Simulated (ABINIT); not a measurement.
## Quasiparticle gap of AlAs (F-43m) in ABINIT

Aim: the G0W0 gap of AlAs (F-43m) on LDA, step by step.

Calculated with ABINIT 10.8.3; LDA and many-body steps on it, plane waves.

**What was measured.**

- Gap 3.018 eV: lowest direct gap at Gamma; earlier measurement quoted from literature, technique not stated; 300 K; bulk crystal (pure AlAs, literature value used as model input) (quoted in “Simultaneous Measurement of Mid-Infrared Refractive Indices in Thin-Film Heterostructures: Methodology and Results for GaAs/AlGaAs”, 2023, arxiv:2301.08293).

Most raw output is cut from this account.

## (1) The structure

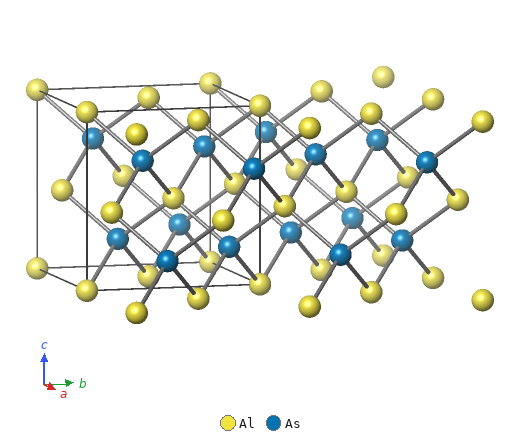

The starting structure, seen slightly off an axis (aluminium yellow, arsenic blue). 2×2×1 cells are drawn. This picture shows the conventional cell, with its axes. Bonds to atoms that aren't drawn are left out. Some periodic images of atoms are drawn too.

The cell and positions come from the Crystallography Open Database and are kept as given unless a step says otherwise.

## (2) Ground state

This step: ABINIT 10.8.3; DFT, LDA, plane waves, norm-conserving pseudopotentials.

The ground-state density comes first.

Contents of run.abi:

```
acell 3*1.0 Angstrom
rprim 
  0.000000000000 2.830400000000 2.830400000000
  2.830400000000 0.000000000000 2.830400000000
  2.830400000000 2.830400000000 -0.000000000000
ntypat 2
znucl 13 33
natom 2
typat 1 2
xred 
  0.000000000000 0.000000000000 0.000000000000
  0.250000000000 0.250000000000 0.250000000000
pp_dirpath "pseudos"
pseudos "Al.upf, As.upf"
ecut 34
ngkpt 6 6 6
nshiftk 1
shiftk 0 0 0
kptopt 1
chksymbreak 0
nband 14
occopt 1
tolvrs 1e-10
nstep 60
prtwf 0
optforces 0
optstress 0
indata_prefix "in"
outdata_prefix "out"
tmpdata_prefix "tmp"
```

Launch:

```sh
OMP_NUM_THREADS=1 mpirun -n 4 abinit run.abi > log
```

Wall time 12 s (4 MPI ranks of Arm Neoverse N1, shared host); peak memory 0.28 GiB.

This step gave:

```yaml
total_energy: -2948.7388 eV
gap: 1.351 eV
k_of_the_valence_top: 0, 0, 0
k_of_the_conduction_bottom: 0.5, 0.5, 0
least_direct_gap: 1.835 eV
```

The gap is indirect, with the least direct gap 0.48 eV higher.

## (3) Bands along the symmetry lines

Levels along a band path, at the cheap level, show where the edges lie and whether the meshes to come will hold them.

Contents of run.abi:

```
acell 3*1.0 Angstrom
rprim 
  0.000000000000 2.830400000000 2.830400000000
  2.830400000000 0.000000000000 2.830400000000
  2.830400000000 2.830400000000 -0.000000000000
ntypat 2
znucl 13 33
natom 2
typat 1 2
xred 
  0.000000000000 0.000000000000 0.000000000000
  0.250000000000 0.250000000000 0.250000000000
pp_dirpath "pseudos"
pseudos "Al.upf, As.upf"
ecut 34
iscf -2
irdden 1
kptopt 0
nkpt 50
kpt 
  0.00000000 0.00000000 0.00000000
  -0.06250000 -0.06250000 0.00000000
  -0.12500000 -0.12500000 0.00000000
  -0.18750000 -0.18750000 0.00000000
  -0.25000000 -0.25000000 0.00000000
  -0.31250000 -0.31250000 0.00000000
  -0.37500000 -0.37500000 0.00000000
  -0.43750000 -0.43750000 0.00000000
  -0.50000000 -0.50000000 0.00000000
  -0.48437500 -0.48437500 0.03125000
  -0.46875000 -0.46875000 0.06250000
  -0.45312500 -0.45312500 0.09375000
  -0.43750000 -0.43750000 0.12500000
  -0.42187500 -0.42187500 0.15625000
  -0.40625000 -0.40625000 0.18750000
  -0.39062500 -0.39062500 0.21875000
  -0.37500000 -0.37500000 0.25000000
  -0.37500000 0.00000000 0.37500000
  -0.32812500 0.00000000 0.32812500
  -0.28125000 0.00000000 0.28125000
  -0.23437500 0.00000000 0.23437500
  -0.18750000 0.00000000 0.18750000
  -0.14062500 0.00000000 0.14062500
  -0.09375000 0.00000000 0.09375000
  -0.04687500 0.00000000 0.04687500
  0.00000000 0.00000000 0.00000000
  0.00000000 0.00000000 0.06250000
  0.00000000 0.00000000 0.12500000
  0.00000000 0.00000000 0.18750000
  0.00000000 0.00000000 0.25000000
  0.00000000 0.00000000 0.31250000
  0.00000000 0.00000000 0.37500000
  0.00000000 0.00000000 0.43750000
  -0.00000000 -0.00000000 0.50000000
  -0.06250000 -0.03125000 0.46875000
  -0.12500000 -0.06250000 0.43750000
  -0.18750000 -0.09375000 0.40625000
  -0.25000000 -0.12500000 0.37500000
  -0.31250000 -0.15625000 0.34375000
  -0.37500000 -0.18750000 0.31250000
  -0.43750000 -0.21875000 0.28125000
  -0.50000000 -0.25000000 0.25000000
  -0.50000000 -0.28125000 0.21875000
  -0.50000000 -0.31250000 0.18750000
  -0.50000000 -0.34375000 0.15625000
  -0.50000000 -0.37500000 0.12500000
  -0.50000000 -0.40625000 0.09375000
  -0.50000000 -0.43750000 0.06250000
  -0.50000000 -0.46875000 0.03125000
  -0.50000000 -0.50000000 0.00000000
istwfk *1
nband 16
nbdbuf 2
tolwfr 1e-08
nstep 40
prtwf 0
prtvol 0
indata_prefix "in"
outdata_prefix "out"
tmpdata_prefix "tmp"
```

Wall time 19 s (4 MPI ranks); peak memory 0.28 GiB; 77 s of CPU time.

This step gave:

```yaml
gap: 1.351 eV
k_of_the_valence_top: 0, 0, 0
k_of_the_conduction_bottom: -0.5, -0.5, 0
least_direct_gap: 1.835 eV
```

The gap is 1.351 eV, as in the run before at this level.

The electronic bands at the labelled points (eV, zero at the top of the highest filled band):

| point | band 6 | band 7 | band 8 | band 9 | band 10 | band 11 | band 12 | band 13 |
| --- | --- | --- | --- | --- | --- | --- | --- | --- |
| Γ | -11.92 | 0.00 | 0.00 | 0.00 | 1.83 | 4.26 | 4.26 | 4.26 |
| X | -9.97 | -5.44 | -2.17 | -2.17 | 1.35 | 2.21 | 10.20 | 10.20 |
| U | -10.00 | -5.19 | -3.43 | -1.80 | 2.16 | 4.90 | 8.12 | 8.20 |
| jump to K | -10.00 | -5.19 | -3.43 | -1.80 | 2.16 | 4.90 | 8.12 | 8.20 |
| Γ | -11.92 | 0.00 | 0.00 | 0.00 | 1.83 | 4.26 | 4.26 | 4.26 |
| L | -10.51 | -5.59 | -0.82 | -0.82 | 2.01 | 4.66 | 4.66 | 7.60 |
| W | -9.94 | -5.10 | -3.19 | -2.84 | 4.26 | 5.57 | 5.62 | 6.00 |
| X | -9.97 | -5.44 | -2.17 | -2.17 | 1.35 | 2.21 | 10.20 | 10.20 |

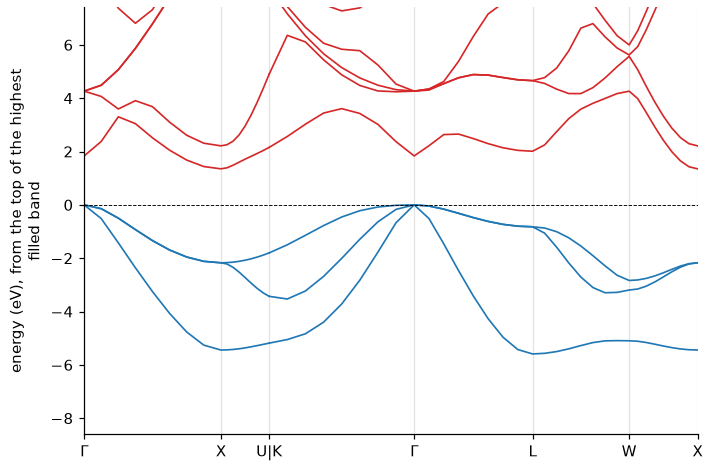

Electronic bands along the path; lines of filled and empty bands in two colours.

## (4) Empty states on the mesh, 4×4×4 mesh, 31 bands

The sums over transitions need many empty states on a uniform mesh; this step solves for them.

Contents of run.abi:

```
acell 3*1.0 Angstrom
rprim 
  0.000000000000 2.830400000000 2.830400000000
  2.830400000000 0.000000000000 2.830400000000
  2.830400000000 2.830400000000 -0.000000000000
ntypat 2
znucl 13 33
natom 2
typat 1 2
xred 
  0.000000000000 0.000000000000 0.000000000000
  0.250000000000 0.250000000000 0.250000000000
pp_dirpath "pseudos"
pseudos "Al.upf, As.upf"
ecut 34
ngkpt 4 4 4
nshiftk 1
shiftk 0 0 0
kptopt 1
chksymbreak 0
iscf -2
irdden 1
istwfk *1
nband 31
nbdbuf 4
tolwfr 1e-09
nstep 60
prtvol 0
indata_prefix "in"
outdata_prefix "out"
tmpdata_prefix "tmp"
```

Wall time 8.6 s (4 MPI ranks); peak memory 0.25 GiB; 34 s of CPU time.

Numbers from this step:

```yaml
gap: 1.351 eV
k_of_the_valence_top: 0, 0, 0
k_of_the_conduction_bottom: 0.5, 0.5, 0
least_direct_gap: 1.835 eV
k_points_computed: 8
lowest_point_of_the_top_converged_band_above_the_valence_top: 21.50 eV
```

On this mesh the gap is 1.351 eV.

## (5) Screening, 4×4×4 mesh, 27 bands, screening to 87.1 eV

The RPA dielectric matrix is built and inverted for each q.

This step: RPA screening on LDA, plane waves, norm-conserving pseudopotentials.

run.abi, as its differences from that of step 4:

```diff
@@ -20,10 +20,11 @@
 chksymbreak 0
-iscf -2
-irdden 1
 istwfk *1
-nband 31
-nbdbuf 4
-tolwfr 1e-09
-nstep 60
-prtvol 0
+occopt 1
+irdwfk 1
+optdriver 3
+nband 27
+ecuteps 3.2
+inclvkb 2
+awtr 1
+symchi 1
 indata_prefix "in"
```

The job ended after 7.3 s (4 MPI ranks; peak memory 0.41 GiB).

Numbers from this step:

- ε∞ with local fields, on this mesh, along the program's q direction: 15.74
- the same without local fields: 17.67
- plasma frequency: 23.39 eV
- plane waves in the screening matrix: 65

Local fields lower ε∞ by 11 %. On a Γ-centred mesh this coarse the value itself is usually too large, while a short band sum pulls it down.

## (6) Self-energy, 4×4×4 mesh, 27 bands, screening to 87.1 eV

The self-energy is evaluated for the states that the input lists, and the levels follow from it, in one-shot runs by the linearised quasiparticle equation.

This step: G0W0 on LDA, plane waves, norm-conserving pseudopotentials.

run.abi, as its differences from that of step 5:

```diff
@@ -23,8 +23,17 @@
 irdwfk 1
-optdriver 3
+optdriver 4
 nband 27
+gwcalctyp 0
+ecutsigx 34
+symsigma 1
+nkptgw 2
+kptgw 
+  0.0000000000 0.0000000000 0.0000000000
+  0.5000000000 0.5000000000 0.0000000000
+bdgw 
+  7 13
+  8 11
 ecuteps 3.2
-inclvkb 2
-awtr 1
-symchi 1
+irdscr 1
+ppmodel 1
 indata_prefix "in"
```

It took 4.4 s on 4 MPI ranks; peak memory 0.3 GiB.

This step gave:

```
G0W0 gap on the points computed              : 2.167 eV
starting gap on the mesh                     : 1.351 eV
k of the valence top                         : 0, 0, 0
k of the conduction bottom                   : 0.5, 0.5, 0
Z at the valence top                         : 0.788
Z at the conduction bottom                   : 0.803
least direct G0W0 gap on the computed points : 2.859 eV
```

The gap on the mesh goes from 1.35 eV to 2.17 eV, a correction of +0.82 eV.

Limits: finite bands, cutoff and mesh; exchange with frozen shells missing; no spin-orbit coupling; coarse k mesh. v1 is the top filled band, c1 the lowest empty one. The levels before and after the correction (eV, zero at the valence-band top of each column):

|  | conduction bottom | valence top |
| --- | --- | --- |
| Kohn-Sham | 1.35 | 0.00 |
| G0W0 | 2.17 | 0.00 |

|  | level | energy (eV) |
| --- | --- | --- |
| Kohn-Sham | Γ v3-v1 | 0.000 |
| Kohn-Sham | Γ c1 | 1.835 |
| Kohn-Sham | Γ c2-c4 | 4.264 |
| Kohn-Sham | (0.5 0.5 0) v2-v1 | -2.173 |
| Kohn-Sham | (0.5 0.5 0) c1 | 1.351 |
| Kohn-Sham | (0.5 0.5 0) c2 | 2.213 |
| G0W0 | Γ v3-v1 | 0.000 |
| G0W0 | Γ c1 | 2.859 |
| G0W0 | Γ c2-c4 | 5.279 |
| G0W0 | (0.5 0.5 0) v2-v1 | -2.331 |
| G0W0 | (0.5 0.5 0) c1 | 2.167 |
| G0W0 | (0.5 0.5 0) c2 | 3.166 |

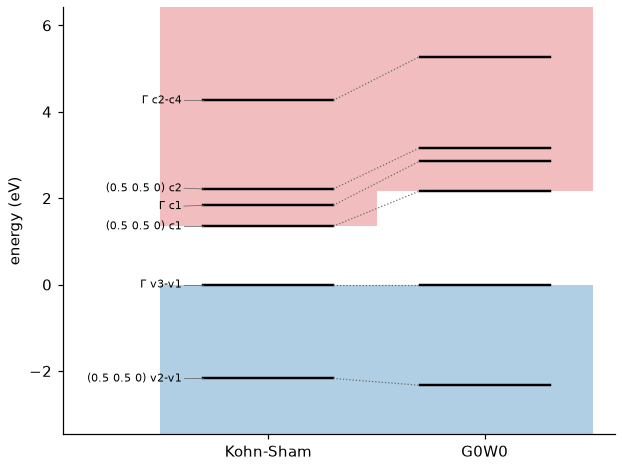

Levels before and after the correction. Shaded: valence and conduction bands.

## (7) Where the time went

Times are wall times on 4 MPI ranks of Arm Neoverse N1, shared host, good to a factor of about two.

| step | time | share | memory (GiB) |
| --- | --- | --- | --- |
| ground state | 12 s | 24 % | 0.28 |
| bands along the symmetry lines | 19 s | 37 % | 0.28 |
| empty states on the mesh | 8.6 s | 17 % | 0.25 |
| screening | 7.3 s | 14 % | 0.41 |
| self-energy | 4.4 s | 8 % | 0.3 |

## (8) Outcome

| Quantity | Value |
| --- | --- |
| LDA gap | 1.35 eV, indirect |
| G0W0 gap on the mesh | 2.17 eV |
| GW settings | 4×4×4 mesh, 27 bands, screening to 87.1 eV, Godby-Needs plasmon pole |
| known limits | not at the basis limit; exchange with frozen shells missing; no spin-orbit coupling; coarse k mesh |

G0W0 moves the gap on the mesh from 1.35 eV to 2.17 eV (+0.82 eV), with Z of 0.79 and 0.80 at the edges. Local fields lower the RPA ε∞ on this mesh from 17.67 to 15.74; a Γ-centred mesh this coarse tends to raise both, most where the direct gap is narrow, while a short band sum lowers them. Only 2 of the mesh's irreducible points were corrected, so a valley elsewhere could overtake. The dearest step here is «bands along the symmetry lines». Against experiment, by G0W0@LDA: the direct gap of 2.86 eV lies −0.16 eV from the measured 3.018 eV (direct, 300 K, quoted 2023). An exciton line or allowed optical edge lies below the quasiparticle gap by the binding energy; a forbidden edge can push the onset above it. The calculation has static nuclei and no excitons; a measured gap holds zero-point and thermal motion, which mostly lowers it. Bands and cutoff are finite, so the gap is not at the basis limit. The miss can reach some tenths of an eV and take either sign; the mesh is an error of its own. In the G0W0 run levels were corrected at 2 k points alone, so a gap called «on the mesh» is the least over those, and an edge elsewhere would be missed. The 4×4×4 mesh is coarse for this cell, which bears on the long-range parts of exchange and screening. The norm-conserving file of at least one element keeps a d shell over frozen s and p shells of the same row. Exchange with those shells is missing from the self-energy, an error of 0.3 to 0.9 eV in cases checked, whose sign depends on which edge lies on those atoms. The many-body steps are scalar-relativistic: spin-orbit coupling is not in them.

[Paths, hosts, dates, memory and timing lines, banners, echoed tables and standing remarks are left out of the program output.]

[Logs are printed without paths, hosts, clocks, repeated set-up lines and the standing remarks that a program may print on its own settings, such as how far it seeks lower states.]

[Runs of the session that timed out or met a known fault of the program may be left out.]

[Hosts, paths, dates, database ids (printed as entryN), source tags and the programs' standing remarks are cut or masked in the printed files.]

[G0W0 gaps are taken among the corrected bands and points alone; a level outside them can change the order at an edge.]

[Where the unnamed code stands beside ABINIT at settings called matched, ABINIT's density can come from a denser mesh and the files from another edition; pairs whose starting gaps differed by over 0.03 eV were left out, so agreement reads better than it is.]
